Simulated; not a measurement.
## Al_i (6-fold void) in AlGaN2 (P3m1), charge +2

One charge state (+2) of a self-interstitial in AlGaN2 (P3m1), run in a cell of 72 host atoms with 1 Al put in.

Calculated with an electronic-structure code; plane-wave PAW DFT, PBEsol; relaxation and single points of a defect supercell at fixed charge in a uniform background.

### 1. The starting structure

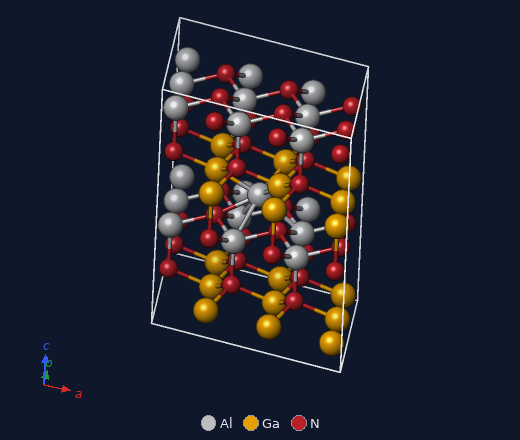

The cell as given, slightly off an axis (aluminium light grey, gallium orange, nitrogen red). Bonds to atoms that aren't drawn are left out.

The cell holds 73 atoms: 19 Al, 18 Ga and 36 N. Its edges and angles: a = 9.440 Å, b = 9.440 Å, c = 10.193 Å, α = 90.0°, β = 90.0°, γ = 120.0°. It derives from AlGaN2 (space group P3m1). Nearest the centre at fractional (0.111, 0.222, 0.152): Al73 at 0.00 Å, N51 at 2.06 Å, N3 at 2.06 Å, N11 at 2.06 Å, Ga50 at 2.07 Å, Ga2 at 2.07 Å, Ga10 at 2.07 Å, Al5 at 2.39 Å. The cell carries charge +2.

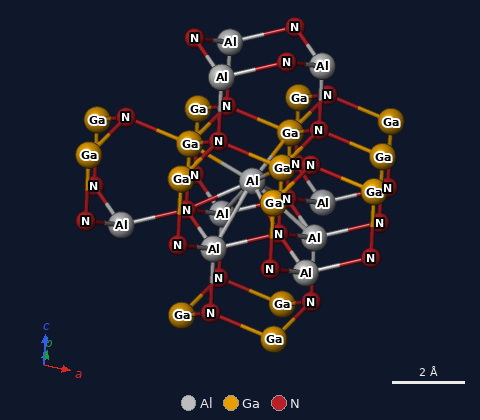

The atoms within 5 Å of the centre.

Coordinates:

```xyz
73
Lattice="9.4401 0.0000 0.0000 -4.7200 8.1753 0.0000 0.0000 0.0000 10.1926" Properties=species:S:1:pos:R:3 pbc="T T T"
Al    0.0000    0.0000    5.0939
Ga    1.5733    0.9084    2.5339
N     1.5733    0.9084    0.5736
N     0.0000    0.0000    3.1959
Al    0.0000    0.0000   10.1902
Ga    1.5733    0.9084    7.6302
N     1.5733    0.9084    5.6700
N     0.0000    0.0000    8.2923
Al   -1.5733    2.7251    5.0939
Ga    0.0000    3.6335    2.5339
N     0.0000    3.6335    0.5736
N    -1.5733    2.7251    3.1959
Al   -1.5733    2.7251   10.1902
Ga    0.0000    3.6335    7.6302
N     0.0000    3.6335    5.6700
N    -1.5733    2.7251    8.2923
Al   -3.1467    5.4502    5.0939
Ga   -1.5733    6.3586    2.5339
N    -1.5733    6.3586    0.5736
N    -3.1467    5.4502    3.1959
Al   -3.1467    5.4502   10.1902
Ga   -1.5733    6.3586    7.6302
N    -1.5733    6.3586    5.6700
N    -3.1467    5.4502    8.2923
Al    3.1467    0.0000    5.0939
Ga    4.7200    0.9084    2.5339
N     4.7200    0.9084    0.5736
N     3.1467    0.0000    3.1959
Al    3.1467    0.0000   10.1902
Ga    4.7200    0.9084    7.6302
N     4.7200    0.9084    5.6700
N     3.1467    0.0000    8.2923
Al    1.5733    2.7251    5.0939
Ga    3.1467    3.6335    2.5339
N     3.1467    3.6335    0.5736
N     1.5733    2.7251    3.1959
Al    1.5733    2.7251   10.1902
Ga    3.1467    3.6335    7.6302
N     3.1467    3.6335    5.6700
N     1.5733    2.7251    8.2923
Al    0.0000    5.4502    5.0939
Ga    1.5733    6.3586    2.5339
N     1.5733    6.3586    0.5736
N     0.0000    5.4502    3.1959
Al    0.0000    5.4502   10.1902
Ga    1.5733    6.3586    7.6302
N     1.5733    6.3586    5.6700
N     0.0000    5.4502    8.2923
Al    6.2934    0.0000    5.0939
Ga    7.8667    0.9084    2.5339
N     7.8667    0.9084    0.5736
N     6.2934    0.0000    3.1959
Al    6.2934    0.0000   10.1902
Ga    7.8667    0.9084    7.6302
N     7.8667    0.9084    5.6700
N     6.2934    0.0000    8.2923
Al    4.7200    2.7251    5.0939
Ga    6.2934    3.6335    2.5339
N     6.2934    3.6335    0.5736
N     4.7200    2.7251    3.1959
Al    4.7200    2.7251   10.1902
Ga    6.2934    3.6335    7.6302
N     6.2934    3.6335    5.6700
N     4.7200    2.7251    8.2923
Al    3.1467    5.4502    5.0939
Ga    4.7200    6.3586    2.5339
N     4.7200    6.3586    0.5736
N     3.1467    5.4502    3.1959
Al    3.1467    5.4502   10.1902
Ga    4.7200    6.3586    7.6302
N     4.7200    6.3586    5.6700
N     3.1467    5.4502    8.2923
Al    0.0000    1.8167    1.5518
```

The host's dielectric constants go in as inputs: (5.11, 5.11, 5.28) for the electrons alone, (9.11, 9.11, 10.27) with the ions, from a response run on this crystal (DFPT, PBEsol) at that run's own cell.

The cell's shortest repeat is 9.4 Å.

The run is spin-polarised, with the moment locked to 1 μB.

### 2. Geometry, PBEsol

Each atom starts 0.05 Å or so off its site in a random direction: a symmetric start keeps its symmetry, and would miss off-centre moves and Jahn–Teller distortions. Forces are taken at one point at (¼, ¼, ¼). The cell holds 2 electrons fewer than the neutral one, with a uniform background that keeps it neutral on the whole. The electron count is odd, so at least one spin is unpaired; this run locks the moment at 1 μB.

Input file qp2_M1.relax/input.yaml:

```yaml
crystal:
  lattice:
    - [3.14668549, 0.0, 0.0]
    - [-1.57334275, 2.72510957, 0.0]
    - [0.0, 0.0, 5.09631801]
  atoms:
    - { symbol: Al, position: [0.0, 0.0, 0.99952902] }
    - { symbol: Ga, position: [0.66666667, 0.33333333, 0.4972043] }
    - { symbol: "N", position: [0.66666667, 0.33333333, 0.11255905] }
    - { symbol: "N", position: [0.0, 0.0, 0.62710764] }
  supercell: [3, 3, 2]
  defects:
    - { interstitial: { symbol: Al, position: [0.111111, 0.222222, 0.152244] } }
total_charge: 2
basis:
  ecutwfc: 420
  xc_grid: 2
hamiltonian:
  xc: pbesol
kpoints:
  mp_grid: { grid: [1, 1, 1], shift: [0.25, 0.25, 0.25] }
magnetization:
  spin_polarized: true
  initial_magnetization: 1
  spin_locking: { lock_magnetization: hard }
scf:
  occupations: { method: fixed }
  max_iter: 60
output:
  forces: true
  charged_corrections: { epsilon: [5.11, 5.11, 5.28], static_epsilon: [9.11, 9.11, 10.27] }
relax:
  f_tol: 0.02
  max_steps: 80
  random_displacement: { amplitude: 0.05, seed: 89 }
checkpoint:
  write: "../qp2_M1.relax.run"
  compress: false
  write_wavefunctions: true
  write_every: 100000
```

The run is started by

```console
> dft run input.yaml --threads 4 --pin off --max-ram 7536MiB --backend cpu --events-out ev --progress --plain --runs-dir out
```

Numbers of over 12 decimals in the logs are rounded to 6 here.

Log:

```text
[... repeated set-up lines and file paths are left out, and long positions are rounded to six places ...]
Engine: dft, aarch64-unknown-linux-gnu
Pseudopotentials: kind: paw
Pseudopotential: Al, paw, valence charge 3, recommended cutoff 420 eV (normal), Al.paw
Pseudopotential: Ga, paw, valence charge 13, recommended cutoff 420 eV (normal), Ga.paw
Pseudopotential: N, paw, valence charge 5, recommended cutoff 420 eV (normal), N.paw
Functional definition: PBEsol
  exchange = pbesol_x
  correlation = pbesol_c
Crystal: 73 atoms, lattice volume = 786.622 Å³
Basis set: ecut = 420 eV, 15335 PW (Γ), exchange–correlation on 128×128×144 points (8 copies of the dense FFT grid, shifted against one another)
Bands: 308, of which v1, the nominal top of the filled ones, is band 235 counted from 1 (234 counted from 0)
Symmetry: 1 space group operations
k-points: 1
Non-local potential: Al, projectors of the file, l = 0: 2, l = 1: 2, l = 2: 1
Non-local potential: Ga, projectors of the file, l = 0: 2, l = 1: 2, l = 2: 3, l = 3: 1
Non-local potential: N, projectors of the file, l = 0: 2, l = 1: 2, l = 2: 1
PAW form: soft (Blöchl's): semilocal exchange-correlation on the pseudo side does not see the compensation charge
PAW frozen core: Al, regenerated for the run's functional, and the local potential with it (the file was generated under x = pbe(κ = 0.804, μ = 0.219515), c = pbe(β = 0.066725))
PAW frozen core: Ga, regenerated for the run's functional, and the local potential with it (the file was generated under x = pbe(κ = 0.804, μ = 0.219515), c = pbe(β = 0.066725))
PAW frozen core: N, regenerated for the run's functional, and the local potential with it (the file was generated under x = pbe(κ = 0.804, μ = 0.219515), c = pbe(β = 0.066725))
PAW one-centre angular grid: Al, 110 points (default); XC on 64 Gauss nodes
PAW one-centre angular grid: Ga, 590 points (default); XC on 64 Gauss nodes
PAW one-centre angular grid: N, 110 points (default); XC on 64 Gauss nodes
Initial density: superposition of atomic densities (chi_scale 0.1, normalization cell, long waves kept (reshape's long-wave potential 0.19 eV rms))
Starting moments: Σ|m| = 1 μB on 73 of 73 sites
Initial wavefunctions: pseudopotential atomic-orbital guess
Functional: x = pbesol(κ = 0.804, μ = 0.123457), c = pbesol(β = 0.046)
SCF iter   1: F=—  HF=-91090.595713 eV  |F-HF|=—  |Δ(HF+E_count)|=         —  Δρ=6.05e-2 (↑5.99e-2 ↓6.05e-2)  dr2=1.14e2  dr2_m=1.19e-1  M=1.000 μB ∫|m|=1.031 μB  β_m=0.30  ethr=3.10e-3  ⟨swp⟩=4.0  Hψ=1780  notcnv=0  defer=142
preconditioner: auto → Resta (q_TF=auto, 2.503 Å⁻¹)  ε∞=3.9  [insulator: Δε(μ)=1.899 eV  Ē_g=16.706 eV  n_scr=212 (ndim 8)  ℏωp=28.7 eV  f_vac=0.000  ε∞_Penn≈3.9]
spin=Collinear: Resta preconditioning applied to the charge; magnetization (m = ρ↑ − ρ↓) channel mixes plain (no charge-response kernel on spin).
SCF iter   2: F=—  HF=-91065.148361 eV  |F-HF|=—  |Δ(HF+E_count)|=    2.54e1  Δρ=3.37e-2 (↑3.32e-2 ↓3.37e-2)  dr2=3.39e1  dr2_m=5.80e-2  M=1.000 μB ∫|m|=1.034 μB  β_m=0.46  ethr=3.10e-3  ⟨swp⟩=2.0  Hψ=1091  notcnv=0  defer=140
SCF iter   3: F=—  HF=-91054.717092 eV  |F-HF|=—  |Δ(HF+E_count)|=    1.04e1  Δρ=1.17e-2 (↑1.15e-2 ↓1.17e-2)  dr2=3.02e0  dr2_m=6.68e-3  M=1.000 μB ∫|m|=1.070 μB  β_m=0.67  ethr=3.10e-3  ⟨swp⟩=3.0  Hψ=960  notcnv=0  defer=142
SCF iter   4: F=—  HF=-91053.864833 eV  |F-HF|=—  |Δ(HF+E_count)|=   8.52e-1  Δρ=1.82e-3 (↑1.73e-3 ↓1.82e-3)  dr2=7.79e-2  dr2_m=1.67e-4  M=1.000 μB ∫|m|=1.084 μB  β_m=0.84  ethr=6.44e-4  ⟨swp⟩=3.5  Hψ=1109  notcnv=0  defer=141
SCF iter   5: F=—  HF=-91053.894868 eV  |F-HF|=—  |Δ(HF+E_count)|=   3.00e-2  Δρ=1.09e-3 (↑1.09e-3 ↓1.08e-3)  dr2=2.64e-2  dr2_m=7.35e-6  M=1.000 μB ∫|m|=1.089 μB  β_m=0.72  ethr=1.66e-5  ⟨swp⟩=3.0  Hψ=951  notcnv=0  defer=143
SCF iter   6: F=—  HF=-91053.884384 eV  |F-HF|=—  |Δ(HF+E_count)|=   1.05e-2  Δρ=1.95e-4 (↑1.95e-4 ↓1.91e-4)  dr2=1.02e-3  dr2_m=2.98e-6  M=1.000 μB ∫|m|=1.090 μB  β_m=0.70  ethr=5.62e-6  ⟨swp⟩=2.0  Hψ=949  notcnv=0  defer=143
SCF iter   7: F=—  HF=-91053.884925 eV  |F-HF|=—  |Δ(HF+E_count)|=   5.41e-4  Δρ=7.66e-5 (↑7.66e-5 ↓7.65e-5)  dr2=1.83e-4  dr2_m=1.77e-7  M=1.000 μB ∫|m|=1.090 μB  β_m=0.78  ethr=2.18e-7  ⟨swp⟩=2.0  Hψ=1086  notcnv=0  defer=143
SCF iter   8: F=—  HF=-91053.885013 eV  |F-HF|=—  |Δ(HF+E_count)|=   8.86e-5  Δρ=4.83e-5 (↑4.83e-5 ↓4.82e-5)  dr2=6.46e-5  dr2_m=2.13e-8  M=1.000 μB ∫|m|=1.090 μB  β_m=0.75  ethr=3.91e-8  ⟨swp⟩=2.0  Hψ=947  notcnv=0  defer=143
SCF iter   9: F=-91053.885015 eV  HF=-91053.885016 eV  |F-HF|=5.11e-7  |Δ(HF+E_count)|=   2.18e-6  Δρ=8.40e-6 (↑8.40e-6 ↓8.07e-6)  dr2=1.99e-6  dr2_m=2.64e-9  M=1.000 μB ∫|m|=1.090 μB  ethr=2.13e-9  ⟨swp⟩=2.0  Hψ=2037  notcnv=0
SCF 1 converged in 9 iterations: F = -91053.885015 eV  dr2 = 1.99e-6
  greatest PAW one-centre occupation: 0.996 electrons in one spin orbital (limit 2), on the Ga atom at site 9 (counted from 0), in its partial waves of l = 2
relax step   1: F+E_penalty+E_count = -91053.88501513 eV  Δ(F+E_penalty+E_count) = +0.000e0 eV  max|allowed force component| = 5.251e0 eV/Å  Δτ_max = 0.0000 Å  (9 SCF iters, dr2 threshold 1.00e-5 eV, accepted)
[... the SCF cycles and remarks between the steps are left out from here to the last step ...]
relax step   2: F+E_penalty+E_count = -91057.85782717 eV  Δ(F+E_penalty+E_count) = -3.973e0 eV  max|allowed force component| = 2.377e0 eV/Å  Δτ_max = 0.1507 Å  (7 SCF iters, dr2 threshold 1.00e-4 eV, accepted)
relax step   3: F+E_penalty+E_count = -91059.01291862 eV  Δ(F+E_penalty+E_count) = -1.155e0 eV  max|allowed force component| = 2.141e0 eV/Å  Δτ_max = 0.2000 Å  (7 SCF iters, dr2 threshold 1.00e-4 eV, accepted)
relax step   4: F+E_penalty+E_count = -91059.20107006 eV  Δ(F+E_penalty+E_count) = -1.882e-1 eV  max|allowed force component| = 7.270e-1 eV/Å  Δτ_max = 0.2000 Å  (5 SCF iters, dr2 threshold 1.00e-4 eV, accepted)
relax step   5: F+E_penalty+E_count = -91059.22579809 eV  Δ(F+E_penalty+E_count) = -2.473e-2 eV  max|allowed force component| = 3.598e-1 eV/Å  Δτ_max = 0.0602 Å  (6 SCF iters, dr2 threshold 6.10e-5 eV, accepted)
relax step   6: F+E_penalty+E_count = -91059.24621772 eV  Δ(F+E_penalty+E_count) = -2.042e-2 eV  max|allowed force component| = 4.679e-2 eV/Å  Δτ_max = 0.0204 Å  (5 SCF iters, dr2 threshold 1.49e-5 eV, accepted)
relax step   7: F+E_penalty+E_count = -91059.24636886 eV  Δ(F+E_penalty+E_count) = -1.511e-4 eV  max|allowed force component| = 2.620e-2 eV/Å  Δτ_max = 0.0041 Å  (6 SCF iters, accepted)
SCF iter   1: F=—  HF=-91059.246055 eV  |F-HF|=—  |Δ(HF+E_count)|=         —  Δρ=1.29e-4 (↑1.24e-4 ↓1.29e-4)  dr2=2.79e-4  dr2_m=4.87e-7  M=1.000 μB ∫|m|=1.091 μB  β_m=0.30  ethr=6.45e-7  ⟨swp⟩=4.0  Hψ=1233  notcnv=0  defer=143
SCF iter   2: F=—  HF=-91059.246005 eV  |F-HF|=—  |Δ(HF+E_count)|=   5.07e-5  Δρ=9.05e-5 (↑8.74e-5 ↓9.05e-5)  dr2=1.41e-4  dr2_m=2.71e-7  M=1.000 μB ∫|m|=1.091 μB  β_m=0.65  ethr=5.94e-8  ⟨swp⟩=1.0  Hψ=632  notcnv=0  defer=139
SCF iter   3: F=—  HF=-91059.245963 eV  |F-HF|=—  |Δ(HF+E_count)|=   4.20e-5  Δρ=1.39e-5 (↑1.38e-5 ↓1.39e-5)  dr2=5.35e-6  dr2_m=6.40e-9  M=1.000 μB ∫|m|=1.091 μB  β_m=0.63  ethr=3.02e-8  ⟨swp⟩=2.0  Hψ=916  notcnv=0  defer=139
SCF iter   4: F=—  HF=-91059.246661 eV  |F-HF|=—  |Δ(HF+E_count)|=   6.99e-4  Δρ=5.10e-6 (↑5.10e-6 ↓5.07e-6)  dr2=5.82e-7  dr2_m=7.53e-10  M=1.000 μB ∫|m|=1.091 μB  β_m=0.76  ethr=1.14e-9  ⟨swp⟩=2.0  Hψ=946  notcnv=0  defer=139
SCF iter   5: F=-91059.246661 eV  HF=-91059.246661 eV  |F-HF|=5.56e-8  |Δ(HF+E_count)|=   4.46e-8  Δρ=1.45e-6 (↑1.45e-6 ↓1.45e-6)  dr2=6.23e-8  dr2_m=4.61e-11  M=1.000 μB ∫|m|=1.091 μB  ethr=2.13e-11  ⟨swp⟩=3.5  Hψ=1563  notcnv=0
SCF 8 converged in 5 iterations: F = -91059.246661 eV  dr2 = 6.23e-8
relax step   8: F+E_penalty+E_count = -91059.24666106 eV  Δ(F+E_penalty+E_count) = -2.922e-4 eV  max|allowed force component| = 7.626e-3 eV/Å  Δτ_max = 0.0023 Å  (5 SCF iters, accepted)
NSCF: frozen V_eff on 1 k-points
the band table was solved once a step of the walk had ended and its energy, with any forces and stress, was formed, with the checks that follow a solve (2741 applications of the Hamiltonian). They found nothing against the state; [...]
SCF converged after 5 iterations
Magnetization: 1.0000 μB (235.0000 up, 234.0000 down)
Absolute magnetization: 1.0955 μB (∫|ρ↑−ρ↓|, with the PAW one-centre terms)
Spin contamination: 0.0018 ħ² per cell (⟨S²⟩ above its minimum at these occupations)
Per-site moments (μB) at R_I (Å): [(0.00179856, 0.776435), (0.00596113, 0.768089), (0.036713, 0.774424), [... 70 left out ...]
Free energy (F): -91059.246661 eV
Harris-Foulkes:  -91059.246661 eV  (|F-HF|=5.56e-8)
Internal energy: -91059.246661 eV  (E = F + TS)
E sigma→0 (E₀):  -91059.246661 eV
Fermi energy:    11.304010 (↑ 11.304010, ↓ 8.342567) eV
--- Per-component energies (eV) ---
  E_band       = 65.806021
  E_kinetic    = 7310.463946
  E_local      = -45991.863871  (includes V_loc(G=0)·N_el)
  E_nonlocal   = 9569.127624
  E_hartree    = 20910.753749
  E_xc         = -4139.998719
  E_vxc        = -4359.683029  (∫ρ·V_xc dr)
  E_paw        = -48217.098759  (= ΣΔE_a)
  E_vpaw       = -8283.755041  (= ΣTr[D̂ρ^β])
  E_aug_tail   = 0.002057  (compensation charges beyond the density's cutoff)
  E_ewald      = -30517.541487
  E_core_change = 16.908800  (= ΣΔE_core)
  E_smearing   = -0.000000  (= −TS)
  E_closure    = -0.000000  (closes the sum)
  E_deformation_potential = 35.866347  (in the stress; not in F)
  Σ components = -91059.246661   (vs F -91059.246661, Δ=0.00e0)
--- Forces (eV/Å), atoms counted from 1 ---
  atom   1  Al     0.00275278    -0.00029085    -0.00141581
  atom   2  Ga    -0.00128617     0.00112323    -0.00068821
  atom   3  N      0.00028902     0.00009227     0.00034258
  [... 1 atom left out ...]
  atom   5  Al     0.00000541    -0.00295063    -0.00257737
  [... 4 atoms left out ...]
  atom  10  Ga     0.00122360    -0.00224996    -0.00087703
  atom  11  N     -0.00098097     0.00104404    -0.00019446
  [... 1 atom left out ...]
  atom  13  Al    -0.00297442     0.00230189    -0.00145818
  [... 23 atoms left out ...]
  atom  37  Al     0.00306209     0.00177916    -0.00218516
  [... 12 atoms left out ...]
  atom  50  Ga     0.00214114     0.00122246    -0.00172332
  atom  51  N     -0.00099999    -0.00046426    -0.00000292
  [... 21 atoms left out ...]
  atom  73  Al    -0.00062562    -0.00166938     0.00762535
  max |Σ_I F_I| component: 2.84e-4 eV/Å
--- Charged-cell corrections in eV (Makov–Payne, q = +2.000 e, ε = [9.110, 9.110, 10.270]) ---
  F (periodic)     = -91059.246661  (uncorrected; the corrections below are reported, never added to it)
  E_corr1          = +0.938709  (monopole, q²α_M/2ε̄L, of the cell on which ε is isotropic)
  F Makov-Payne    = -91058.307952  (F + E_corr1; no measured alignment; for a localised charge, not one spread in a band: unchecked)
  no potential alignment in this run, which stands beside a crystal: run the host's input off dft write-host-input, and read the two finished runs by dft place-levels (neither reads a slab, a wire or a sheet, whose cell leaves a vacuum)
--- Band table (eV) ---
  k-point 0 ↑: bands = ["-7.0024", "-6.7323", "-6.6487", "-6.6117", [... 300 left out ...] "17.8300", "17.8852", "17.9310", "17.9831"]
  k-point 0 ↓: bands = ["-6.9527", "-6.7128", "-6.6192", "-6.5855", [... 300 left out ...] "17.8458", "17.9061", "17.9494", "17.9969"]
--- Relaxed structure (8 steps of the walk, 8 accepted, 0 SCFs on fresh bases) ---
  F+E_penalty+E_count = -91059.24666106 eV   max|allowed force component| = 7.626e-3 eV/Å
  atoms:
    - { symbol: Al, position: [-0.001433, -0.003114, 0.507517] }
    - { symbol: Ga, position: [0.225552, 0.109086, 0.275386] }
    - { symbol: N, position: [0.217493, 0.117237, 0.050276] }
    [... 1 atom left out ...]
    - { symbol: Al, position: [-0.010064, -0.019833, 0.981379] }
    [... 4 atoms left out ...]
    - { symbol: Ga, position: [0.225149, 0.451219, 0.274850] }
    - { symbol: N, position: [0.217446, 0.434343, 0.049885] }
    [... 1 atom left out ...]
    - { symbol: Al, position: [-0.009599, 0.344213, 0.981532] }
    [... 23 atoms left out ...]
    - { symbol: Al, position: [0.354378, 0.344643, 0.981494] }
    [... 12 atoms left out ...]
    - { symbol: Ga, position: [0.883315, 0.109319, 0.275111] }
    - { symbol: N, position: [0.900276, 0.117030, 0.049470] }
    [... 21 atoms left out ...]
    - { symbol: Al, position: [0.111512, 0.222730, 0.122079] }
```

It took 3.1 min on 4 threads of Arm Neoverse V1, shared host; peak memory 2.8 GiB; 12 min of CPU time.

Step by step:

```tsv
step	energy less that of the first step (eV)	largest force component (eV/Å)
1	0.0000	5.2514
2	-3.9728	2.3772
3	-5.1279	2.1408
4	-5.3161	0.7270
5	-5.3408	0.3598
6	-5.3612	0.0468
7	-5.3614	0.0262
8	-5.3616	0.0076
```

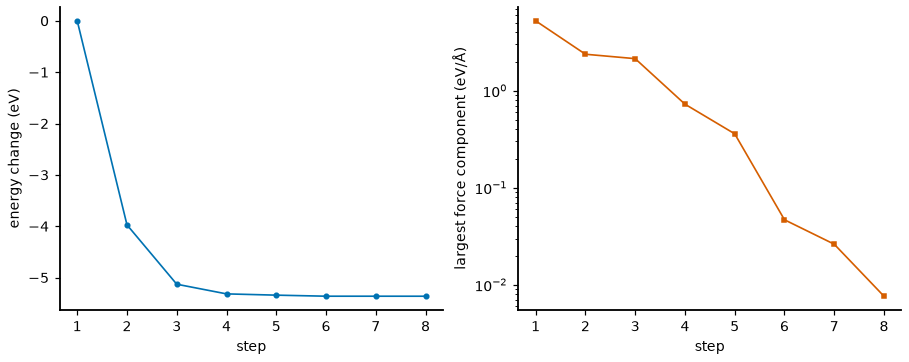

Energy and largest force along the relaxation.

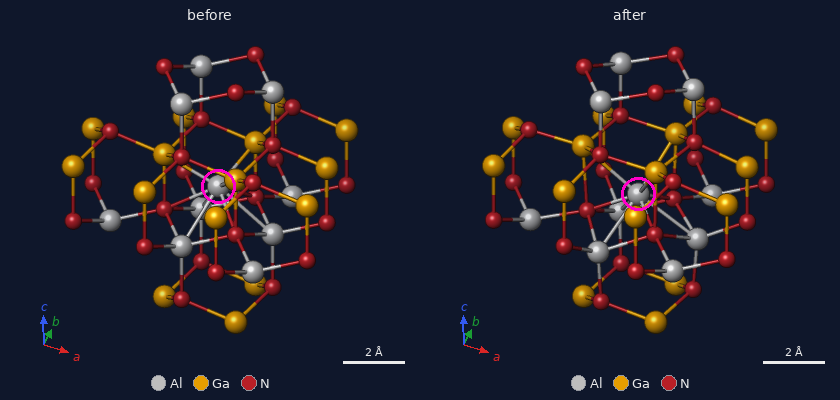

Before and after: the atoms that start within 5 Å of the centre. Al73, which moves most, is ringed if it is among them.

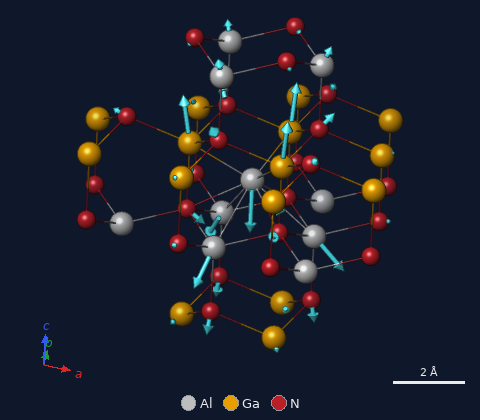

Displacements in the relaxation from the typed sites near the centre, exaggerated, the mean shift taken out; the longest in the cell stands for 0.31 Å.

The atoms that moved most (Å, from the sites as typed, ahead of the random displacement, the mean shift of all atoms taken out):

```tsv
atom	dx	dy	dz	length
Al73	0.002	-0.003	-0.307	0.307
Ga2	0.041	-0.023	0.273	0.277
Ga50	-0.044	-0.021	0.270	0.275
Ga10	-0.004	0.049	0.268	0.272
Al5	-0.001	-0.169	-0.187	0.252
Al37	0.146	0.086	-0.186	0.251
Al13	-0.142	0.082	-0.186	0.248
N8	-0.003	-0.021	-0.113	0.115
```

The largest force component ends at 0.0076 eV/Å, within the tolerance of 0.02 eV/Å. The energy fell by 5.36 eV, counted from the randomly displaced start.

Neighbours of Al73 at the end:

```tsv
atom	distance (Å)
N3	1.877
N51	1.879
N11	1.880
Ga2	2.430
Ga50	2.432
Ga10	2.432
Al13	2.447
Al5	2.447
Al37	2.449
```

(Part 1 of 2 ends here.)

[Logs are printed without paths, hosts, clocks, repeated set-up lines and the standing remarks that a program may print on its own settings, such as how far it seeks lower states.]

[Hosts, paths, dates, database ids (printed as entryN), source tags and the programs' standing remarks are cut or masked in the printed files.]

[A defect's name tells the site on which it was built; relaxed atoms can leave that site.]

[For some hosts the program warned that the k-mesh of the response run may be too coarse for force constants and the static dielectric constant; such warnings are not shown here.]
